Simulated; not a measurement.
**NiHS2 (model structure): what the settings do to the optical spectrum**

Aim: to see which settings the spectrum of NiHS2 (model structure) depends on, and what each costs. The structure is a model built here, which may or may not match a known phase.

Program: an electronic-structure code. Level of theory: DFT, PBE+U, plane-wave PAW, default files, scalar-relativistic, independent-particle optical response without local fields. Results are calculated unless marked as measured.

## Step 1: The structure

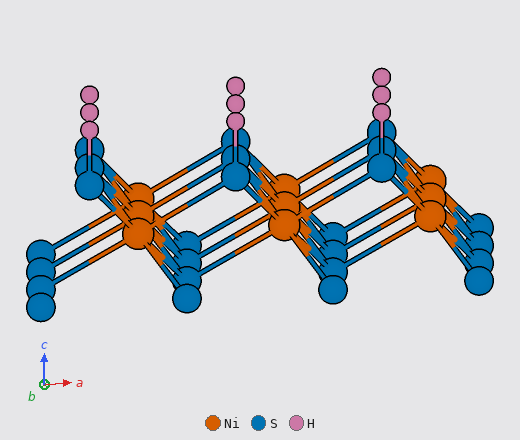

Start, viewed nearly edge on; nickel orange, sulfur blue, hydrogen pink. 3×3×1 cells are drawn. Bonds to atoms that aren't drawn are left out. Some periodic images of atoms are drawn too.

The cell holds 4 atoms: 1 Ni, 2 S and 1 H. Cell: a = 3.707 Å, b = 3.707 Å, c = 31.244 Å, α = 90.0°, β = 90.0°, γ = 60.0°. All O replaced by S in a single layer of NiHO2. Vacuum lies along c. The height across the vacuum is the one that the program set for its solve, not the one typed.

Coordinates:

```cif
data_structure
_symmetry_space_group_name_H-M 'P 1'
_symmetry_Int_Tables_number 1
_cell_length_a 3.7071
_cell_length_b 3.7071
_cell_length_c 31.2437
_cell_angle_alpha 90.000
_cell_angle_beta 90.000
_cell_angle_gamma 60.000
_cell_volume 371.85
loop_
_atom_site_label
_atom_site_type_symbol
_atom_site_fract_x
_atom_site_fract_y
_atom_site_fract_z
_atom_site_occupancy
Ni1 Ni 0.66667 0.66667 0.28385 1
S2 S 0.00000 0.00000 0.24435 1
S3 S 0.33333 0.33333 0.32430 1
H4 H 0.33333 0.33333 0.36347 1
```

## Step 2: Relaxation

The structure was built or cut out here, so it is relaxed before any spectrum is computed.

This step: DFT, PBE+U, plane-wave PAW, default files, scalar-relativistic, relaxation.

input.yaml

```yaml
crystal:
  lattice:
    - [3.70711275, 0.0, 0.0]
    - [1.85355638, 3.21045382, 0.0]
    - [0.0, 0.0, 18.99039193]
  atoms:
    - { symbol: Ni, position: [0.66666667, 0.66666667, 0.46700323], spin: 1.0 }
    - { symbol: S, position: [0.0, 0.0, 0.4020073] }
    - { symbol: S, position: [0.33333333, 0.33333333, 0.53354898] }
    - { symbol: H, position: [0.33333333, 0.33333333, 0.5979927] }
  periodic: [true, true, false]
magnetization:
  spin_polarized: true
kpoints:
  mp_grid: { grid: [8, 8, 1] }
scf:
  occupations: { method: fermi_dirac, width: 0.05 }
hamiltonian:
  xc: pbe
  pseudopotentials: { kind: paw }
  hubbard: [{ species: Ni, l: d, u_eff: 6.2 }]
output:
  forces: true
  stress: true
relax:
  f_tol: 0.02
  max_steps: 50
  cell: {}
```

Launch:

```
> dft run input.yaml --threads 4 --pin off --max-ram 8192MiB --backend cpu --events-out ev --progress --plain --runs-dir out
```

Numbers of over 12 decimals in the logs are rounded to 6 here.

Log:

```text
[...]
cell:  # Å, volume = 337.5495 Å³
    - [3.532013, -2.750400549896458e-9, 0]
    - [1.766007, 3.058813, 0]
    - [0, 0, 31.243679]
  atoms:
    - { symbol: Ni, position: [0.666667, 0.666667, 0.284208] }
    - { symbol: S, position: [1.27213055594283e-17, 4.625929272718072e-17, 0.243261] }
    - { symbol: S, position: [0.333333, 0.333333, 0.322402] }
    - { symbol: H, position: [0.333333, 0.333333, 0.366097] }
[key lines of the parts left out:]
SCF converged after 10 iterations
Magnetization: 1.0001 μB (16.0000 up, 15.0000 down)
Free energy (F): -7657.604739 eV
Fermi energy:    -5.104442 eV
P = ½ c Tr σ = -0.0042 N/m
```

Wall time 61 s (4 threads of Intel Xeon Platinum 8259CL at 2.50GHz (Skylake/Cascade Lake), shared host); peak memory 0.81 GiB.

With the open boundary the program solves in a cell lengthened to 31.2 Å along the normal; volumes below are of that cell.

The steps of the relaxation:

| step | energy less that of the first step (eV) | largest force component (eV/Å) | volume (Å³) |
| --- | --- | --- | --- |
| 1 | 0.0000 | 5.1580 | 371.85 |
| 2 | -0.3009 | 2.2118 | 359.64 |
| 3 | -0.4138 | 0.4021 | 339.97 |
| 4 | -0.4175 | 0.0916 | 336.46 |
| 5 | -0.4179 | 0.0767 | 336.88 |
| 6 | -0.4183 | 0.0304 | 337.19 |
| 7 | -0.4183 | 0.0003 | 337.55 |
| 8* | -0.4162 | 0.0012 | 337.55 |
| 8* | -0.4162 | 0.0012 | 337.55 |

Relaxation steps marked * repeat the geometry before them on a plane-wave basis chosen anew for their cell, so energy and pressure can jump there.

Forces are held to the 6 operations that the run works with; a distortion that breaks them can't arise in this run.

```
cell as run  before  after  change
      a (Å)   3.707  3.532  -4.7 %
      b (Å)   3.707  3.532  -4.7 %
```

The atoms that moved most (Å, along periodic axes as changes of fractional coordinates times the final cell, across vacuum about the mean position):

```
atom     dx     dy      dz  length
  H4  0.000  0.000   0.082   0.082
  S3  0.000  0.000  -0.059   0.059
  S2  0.000  0.000  -0.034   0.034
 Ni1  0.000  0.000   0.011   0.011
```

The relaxed structure:

```xyz
4
Lattice="3.5320 0.0000 0.0000 1.7660 3.0588 0.0000 0.0000 0.0000 31.2437" Properties=species:S:1:pos:R:3
Ni    3.5320    2.0392    8.8797
S     0.0000    0.0000    7.6004
S     1.7660    1.0196   10.0730
H     1.7660    1.0196   11.4382
```

The relaxation ends with a largest force component of 0.0012 eV/Å.

## Step 3: Spectrum

The spectrum is a sum over vertical transitions between filled and empty bands at the fixed density, so many empty bands are needed.

This step: DFT, PBE+U, plane-wave PAW, default files, scalar-relativistic, independent-particle optical response without local fields.

input.yaml

```yaml
crystal:
  lattice:
    - [3.5320134934, -2.8e-09, 0.0]
    - [1.7660067491, 3.0588134104, 0.0]
    - [0.0, 0.0, 31.2436791171]
  atoms:
    - { symbol: Ni, position: [0.6666666667, 0.6666666667, 0.2842077468], spin: 1.0 }
    - { symbol: S, position: [0.0, 0.0, 0.2432605692] }
    - { symbol: S, position: [0.3333333333, 0.3333333333, 0.3224016119] }
    - { symbol: H, position: [0.3333333333, 0.3333333333, 0.3660966809] }
  periodic: [true, true, false]
magnetization:
  spin_polarized: true
kpoints:
  mp_grid: { grid: [11, 11, 1] }
scf:
  occupations: { method: fermi_dirac, width: 0.1 }
hamiltonian:
  xc: pbe
  pseudopotentials: { kind: paw }
  hubbard: [{ species: Ni, l: d, u_eff: 6.2 }]
output:
  optics:
    e_range: [0, 10]
    de: 0.05
    sigma: 0.1
    drude_damping: 0.03
    nscf_kmesh: { grid: [21, 21, 1] }
    bands: { spectra_wanted_up_to: 10 }
```

Log:

```text
[...]
Crystal: 4 atoms, lattice volume = 337.550 Å³
Basis set: ecut = 420 eV, 6579 PW (Γ)
Bands: 20, of which v1, the nominal top of the filled ones, is band 16 counted from 1 (15 counted from 0)
[...]
k-points: 16 of 121 (time reversal used)
[...]
SCF 1 converged in 34 iterations: F = -7657.630805 eV  dr2 = 1.19e-12
[...]
SCF converged after 34 iterations
Magnetization: 1.0047 μB (16.0024 up, 14.9976 down)
[...]
Free energy (F): -7657.630805 eV
[...]
Fermi energy:    -5.131531 eV
[...]
(head of the table of spectra)
# intraband_term = drude
# n_periodic_directions = 2
# eps1_interband_at_0(xx yy zz xy xz yz) = 16.164011 16.164011 2.268856 0.000000 0.000000 -0.000000
# eps1_interband_at_0_completed(xx yy zz) = 16.180810 16.180810 2.285231
# k_sum = mesh_cells
# eps2_relative_error = 0.0014
# drude_weight_relative_error = 0.0049
# eps1_interband_at_0_relative_error = 0.0175
# f_sum_interband_n_eff(xx yy zz) = 14.209124 14.209124 14.687099
# f_sum_interband_n_eff_momentum_only(xx yy zz) = 15.376426 15.376426 16.107258
# fermi_ev = -5.126774
# fermi_mp_grid = 21 21 1
# fermi_mp_shift = 0 0 0
# occupation_method = fermi_dirac
# smearing_width_ev = 1e-1
# drude_damping_ev = 3e-2
# drude_plasma_energy_squared_ev2(xx yy zz xy xz yz) = 1.186140 1.186140 0.000000 0.000000 0.000000 0.000000
# drude_plasma_energy_ev(xx yy zz) = 1.089100 1.089100 0.000000
# f_sum_intraband_n_eff(xx yy zz) = 0.290375 0.290375 0.000000
# f_sum_n_eff(xx yy zz) = 14.499498 14.499498 14.687099 of n_electrons = 31.000000
```

It took 2.2 min on 4 threads; peak memory 3.3 GiB; 8.3 min of CPU time.

Numbers from this step:

- magnetization: 1.005 μB
- absolute magnetization: 1.819 μB
- site moments: 1.319, -0.2566, 0.008748, 0.01039 μB
- strongest absorbance peak: 9.281 eV
- peak absorbance: 13.23 %
- bands summed: 56
- spectra valid up to: 16.12 eV
- program's estimate of the k-sum error in Im epsilon: 0.14 %
- electrons in the f-sum: 14.50

The absorbance of the free sheet, E ∥ x or y has structure finer than the step of the table below, so its rows give means over 0.5 eV, whole bins alone (the curve runs from 0.3 to 10 eV). Peaks (eV: height): 0.50: 10.5, 2.85: 7.64, 4.70: 6.16, 6.70: 12.3, 7.75: 12.6, 8.60: 12.9, 9.30: 13.2.

Absorbance of the free sheet, E ∥ x or y against photon energy; means over each step:

```csv
photon energy (eV),"absorbance of the free sheet, E ∥ x or y (%)"
1.0,3.64
1.5,2.75
2.0,1.21
2.5,3.07
3.0,6.13
3.5,4.00
4.0,2.97
4.5,5.46
5.0,3.23
5.5,2.98
6.0,2.96
6.5,8.13
7.0,8.33
7.5,9.75
8.0,11.5
8.5,12.0
9.0,11.6
9.5,12.4
```

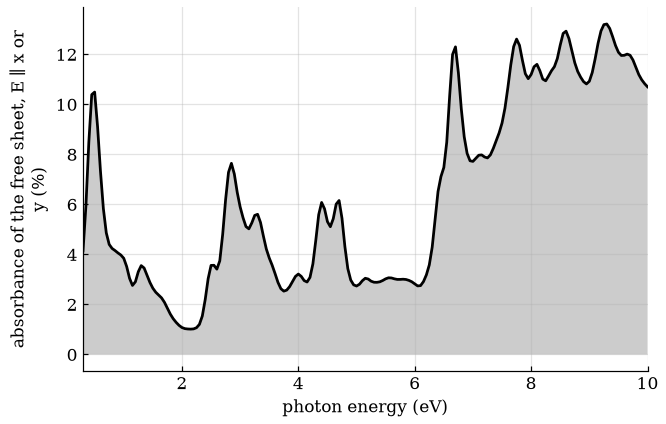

Absorbance of the free sheet, E ∥ x or y against photon energy.

## Step 4: Line width, 0.2 eV

Only the lines' width or shape changes, not the transitions.

input.yaml: that of step 3 with these lines changed.

```diff
@@ -25,3 +25,3 @@
     de: 0.05
-    sigma: 0.1
+    sigma: 0.2
     drude_damping: 0.03
```

Log:

```text
[...]
Crystal: 4 atoms, lattice volume = 337.550 Å³
Basis set: ecut = 420 eV, 6579 PW (Γ)
Bands: 20, of which v1, the nominal top of the filled ones, is band 16 counted from 1 (15 counted from 0)
[...]
k-points: 16 of 121 (time reversal used)
[...]
SCF 1 converged in 34 iterations: F = -7657.630805 eV  dr2 = 1.19e-12
[...]
SCF converged after 34 iterations
Magnetization: 1.0047 μB (16.0024 up, 14.9976 down)
[...]
Free energy (F): -7657.630805 eV
[...]
Fermi energy:    -5.131531 eV
[...]
(head of the table of spectra)
# intraband_term = drude
# n_periodic_directions = 2
[...]
# eps1_interband_at_0_completed(xx yy zz) = 14.810334 14.810334 2.288407
# k_sum = mesh_cells
# eps2_relative_error = 0.0006
# drude_weight_relative_error = 0.0049
# eps1_interband_at_0_relative_error = 0.0052
# f_sum_interband_n_eff(xx yy zz) = 14.289315 14.289315 14.763418
# f_sum_interband_n_eff_momentum_only(xx yy zz) = 15.490962 15.490962 16.201735
# fermi_ev = -5.126771
# fermi_mp_grid = 21 21 1
# fermi_mp_shift = 0 0 0
# occupation_method = fermi_dirac
# smearing_width_ev = 1e-1
# drude_damping_ev = 3e-2
[...]
# drude_plasma_energy_ev(xx yy zz) = 1.089136 1.089136 0.000000
# f_sum_intraband_n_eff(xx yy zz) = 0.290394 0.290394 0.000000
# f_sum_n_eff(xx yy zz) = 14.579708 14.579708 14.763418 of n_electrons = 31.000000
```

The job ended after 2.1 min (4 threads; peak memory 3.2 GiB).

This step gave:

```
strongest absorbance peak                           : 9.310 eV
peak absorbance                                     : 12.76 %
bands summed                                        : 58
spectra valid up to                                 : 16.37 eV
program's estimate of the k-sum error in Im epsilon : 0.06 %
electrons in the f-sum                              : 14.58
```

The absorbance of the free sheet has structure finer than the step of the table below, so its rows give means over 0.5 eV, whole bins alone (the curve runs from 0.3 to 10 eV). Peaks (eV: height): base run 0.50: 10.5, 2.85: 7.64, 4.70: 6.16, 6.70: 12.3, 7.75: 12.6, 8.60: 12.9, 9.30: 13.2; line width, 0.2 eV 0.50: 8.31, 2.90: 6.46, 4.55: 5.50, 6.70: 10.3, 9.30: 12.8.

The runs together. Table of absorbance of the free sheet by photon energy; means over each step:

| photon energy (eV) | base run (%) | line width, 0.2 eV (%) |
| --- | --- | --- |
| 1.0 | 3.64 | 3.95 |
| 1.5 | 2.75 | 2.71 |
| 2.0 | 1.21 | 1.34 |
| 2.5 | 3.07 | 3.22 |
| 3.0 | 6.13 | 5.91 |
| 3.5 | 4.00 | 4.02 |
| 4.0 | 2.97 | 3.14 |
| 4.5 | 5.46 | 5.14 |
| 5.0 | 3.23 | 3.41 |
| 5.5 | 2.98 | 2.98 |
| 6.0 | 2.96 | 3.13 |
| 6.5 | 8.13 | 7.80 |
| 7.0 | 8.33 | 8.56 |
| 7.5 | 9.75 | 9.75 |
| 8.0 | 11.5 | 11.5 |
| 8.5 | 12.0 | 11.9 |
| 9.0 | 11.6 | 11.7 |
| 9.5 | 12.4 | 12.3 |

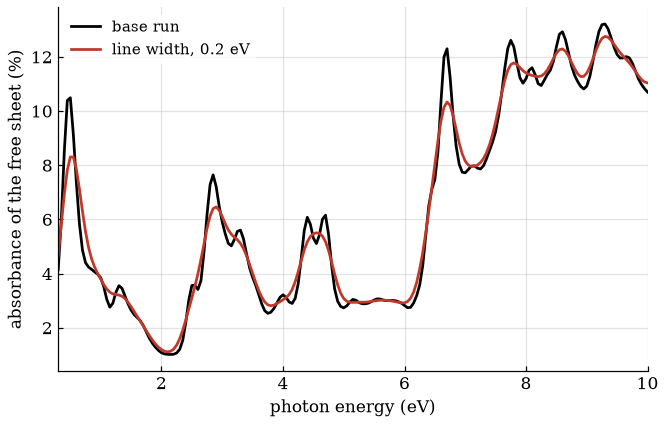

Absorbance of the free sheet against photon energy.

## Step 5: Cutoff, 300 eV

The plane-wave cutoff bounds the basis of the wave functions.

input.yaml: that of step 4 with these lines changed.

```diff
@@ -21,2 +21,4 @@
   hubbard: [{ species: Ni, l: d, u_eff: 6.2 }]
+basis:
+  ecutwfc: 300
 output:
@@ -25,3 +27,3 @@
     de: 0.05
-    sigma: 0.2
+    sigma: 0.1
     drude_damping: 0.03
```

Log:

```text
Warning: basis.ecutwfc = 300 eV is below the records' recommended 420 eV, and the density's cutoff is lower with it unless basis.ecutrho_ratio is high enough to keep the records' density cutoff: compare with a run at a higher cutoff
[...]
Crystal: 4 atoms, lattice volume = 337.550 Å³
Basis set: ecut = 300 eV, 3869 PW (Γ)
Bands: 20, of which v1, the nominal top of the filled ones, is band 16 counted from 1 (15 counted from 0)
[...]
k-points: 16 of 121 (time reversal used)
[...]
SCF 1 converged in 34 iterations: F = -7657.313873 eV  dr2 = 1.93e-12
[...]
SCF converged after 34 iterations
Magnetization: 1.0054 μB (16.0027 up, 14.9973 down)
[...]
Free energy (F): -7657.313873 eV
[...]
Fermi energy:    -5.142973 eV
[...]
(head of the table of spectra)
# intraband_term = drude
# n_periodic_directions = 2
[...]
# eps1_interband_at_0_completed(xx yy zz) = 16.196745 16.196745 2.288909
# k_sum = mesh_cells
# eps2_relative_error = 0.0014
# drude_weight_relative_error = 0.0047
# eps1_interband_at_0_relative_error = 0.0175
# f_sum_interband_n_eff(xx yy zz) = 14.142638 14.142638 14.623851
# f_sum_interband_n_eff_momentum_only(xx yy zz) = 15.310690 15.310690 16.042776
# fermi_ev = -5.138269
# fermi_mp_grid = 21 21 1
# fermi_mp_shift = 0 0 0
# occupation_method = fermi_dirac
# smearing_width_ev = 1e-1
# drude_damping_ev = 3e-2
[...]
# drude_plasma_energy_ev(xx yy zz) = 1.089217 1.089217 0.000000
# f_sum_intraband_n_eff(xx yy zz) = 0.290437 0.290437 0.000000
# f_sum_n_eff(xx yy zz) = 14.433075 14.433075 14.623851 of n_electrons = 31.000000
```

Run time: 79 s. Hardware: 4 threads; peak memory 2.4 GiB.

This step gave:

- absolute magnetization: 1.860 μB
- site moments: 1.311, -0.2525, 0.009134, 0.01037 μB
- strongest absorbance peak: 9.300 eV
- peak absorbance: 13.27 %
- bands summed: 56
- spectra valid up to: 16.08 eV
- program's estimate of the k-sum error in Im epsilon: 0.14 %
- electrons in the f-sum: 14.43

The absorbance of the free sheet has structure finer than the step of the table below, so its rows give means over 0.5 eV, whole bins alone (the curve runs from 0.3 to 10 eV). Peaks (eV: height): base run 0.50: 10.5, 2.85: 7.64, 4.70: 6.16, 6.70: 12.3, 7.75: 12.6, 8.60: 12.9, 9.30: 13.2; cutoff, 300 eV 0.50: 10.5, 2.80: 7.61, 4.65: 6.13, 6.70: 12.3, 7.75: 12.6, 9.30: 13.3.

The runs together. The absorbance of the free sheet by photon energy; means over each step:

| photon energy (eV) | base run (%) | cutoff, 300 eV (%) |
| --- | --- | --- |
| 1.0 | 3.64 | 3.66 |
| 1.5 | 2.75 | 2.70 |
| 2.0 | 1.21 | 1.19 |
| 2.5 | 3.07 | 3.61 |
| 3.0 | 6.13 | 6.06 |
| 3.5 | 4.00 | 3.76 |
| 4.0 | 2.97 | 3.06 |
| 4.5 | 5.46 | 5.49 |
| 5.0 | 3.23 | 2.93 |
| 5.5 | 2.98 | 2.84 |
| 6.0 | 2.96 | 2.92 |
| 6.5 | 8.13 | 7.76 |
| 7.0 | 8.33 | 8.45 |
| 7.5 | 9.75 | 9.32 |
| 8.0 | 11.5 | 11.7 |
| 8.5 | 12.0 | 11.8 |
| 9.0 | 11.6 | 11.3 |
| 9.5 | 12.4 | 12.4 |

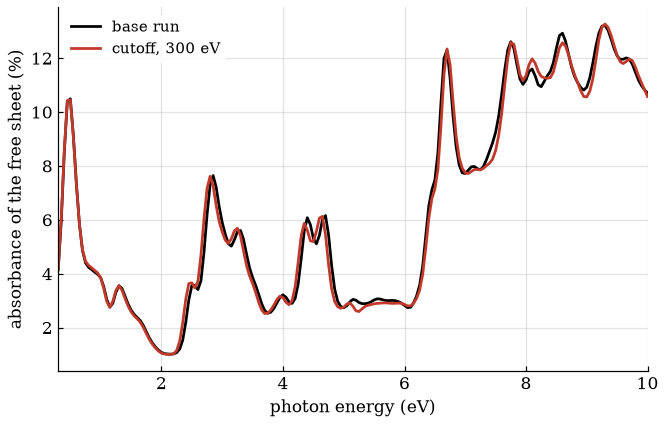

Absorbance of the free sheet against photon energy.

Against step 3 (now cutoff 300 eV), the absolute moment goes from 1.82 to 1.86 μB.

## Step 6: One more variant

In this try the input is made faulty on purpose, to show what that does.

input.yaml: that of step 5 with these lines changed.

```diff
@@ -17,2 +17,3 @@
   occupations: { method: fermi_dirac, width: 0.1 }
+  max_iter: 60
 hamiltonian:
@@ -21,4 +22,2 @@
   hubbard: [{ species: Ni, l: d, u_eff: 6.2 }]
-basis:
-  ecutwfc: 300
 output:
@@ -31 +30,2 @@
     bands: { spectra_wanted_up_to: 10 }
+    LOPTICS: 2000
```

Log:

```text
Error: YAML parse error: error: line 31 column 5: unknown field `LOPTICS`, expected one of e_range, de, sigma, scheme, scissors, drude_damping, nscf_kmesh, kdotp_interpolation, bands, direct_gap_floor, off_mesh_gap_check, smearing_carriers
  --> <input>:31:5
   |
29 |     nscf_kmesh: { grid: [21, 21, 1] }
30 |     bands: { spectra_wanted_up_to: 10 }
31 |     LOPTICS: 2000
   |     ^ unknown field `LOPTICS`, expected one of e_range, de, sigma, scheme, scissors, drude_damping, nscf_kmesh, kdotp_interpolation, bands, direct_gap_floor, off_mesh_gap_check, smearing_carriers
```

The job ended after 0.03 s (4 threads; peak memory 0.032 GiB).

The run ended with an error.

The program's message: “Error: YAML parse error: error: line 31 column 5: unknown field `LOPTICS`, expected one of e_range, de, sigma, scheme, scissors, drude_damping, nscf_kmesh, kdotp_interpolation, bands, direct_gap_floor …”

The change that led to it: output.optics.LOPTICS = 2000.

The cure is to go back to the base run's input.

(Part 1 of 2 ends here.)

[Logs are printed without paths, hosts, clocks, repeated set-up lines and the standing remarks that a program may print on its own settings, such as how far it seeks lower states.]

[Hosts, paths, dates, database ids (printed as entryN), source tags and the programs' standing remarks are cut or masked in the printed files.]
